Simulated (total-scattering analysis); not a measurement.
# The surroundings of an atom in glassy 80SiO₂–20Li₂O (mol %)

The sample is glassy 80SiO₂–20Li₂O (mol %) at 300 K, 600 atoms in a periodic box. The method: classical molecular dynamics, Morse and Coulomb pair potential with partial charges (Pedone, Malavasi, Menziani, Cormack and Segre, J. Phys. Chem. B 110, 11780 (2006)). The density is 3.14 g/cm³, the mean pressure 15.0 GPa. All curves are averages over 8.0 ps. How it was made: 600 atoms placed at random at 2.2 g/cm³, melted at 3500 K for 8 ps, cooled at 200 K/ps. So fast a quench leaves no time for crystals.

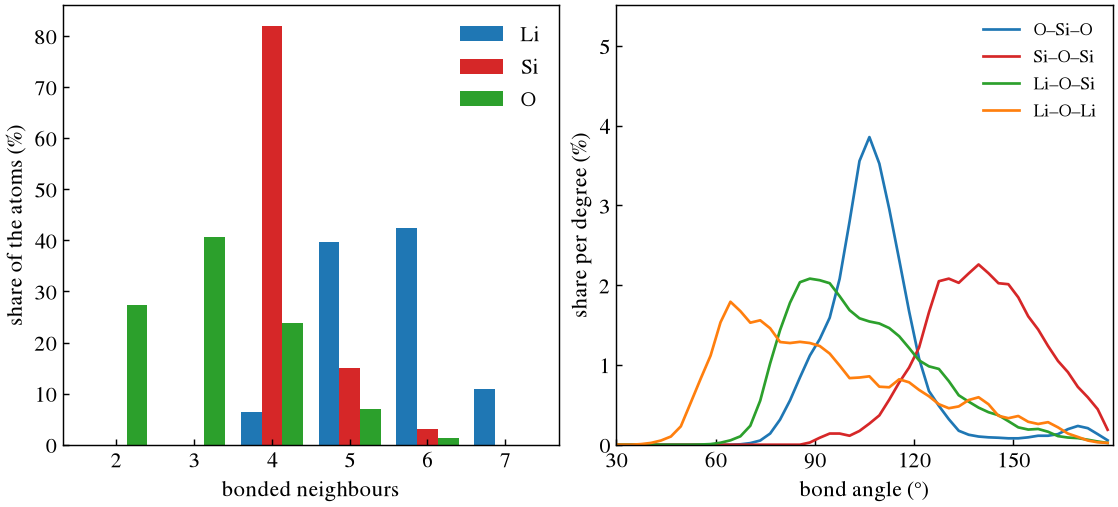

Two atoms count as bonded up to 2.26 Å for Si–O and 2.72 Å for Li–O, each the first minimum of its pair function. Li atoms have five or six neighbours about equally often (40 and 42 %; 5.60 on average). 82 % of the Si atoms have four neighbours (4.21 on average). 41 % of the O atoms have three neighbours (3.14 on average). The O–Si–O angle is most often about 106°, near the 109.5° in a regular tetrahedron. The Si–O–Si angle is most common between 128° and 152°. The Li–O–Si angle is most common between 82° and 100°. 15 % of the oxygen atoms are bound to one network former alone (non-bridging). Of the rings in the network, those of six are the most common (27 %).

Unless a measurement is named, the values are calculated.

Run time: 52 s on 1 thread of Arm Neoverse V2, shared host (LAMMPS, dynamics of 19624 steps in all, Li82Si159O359, 600 atoms).
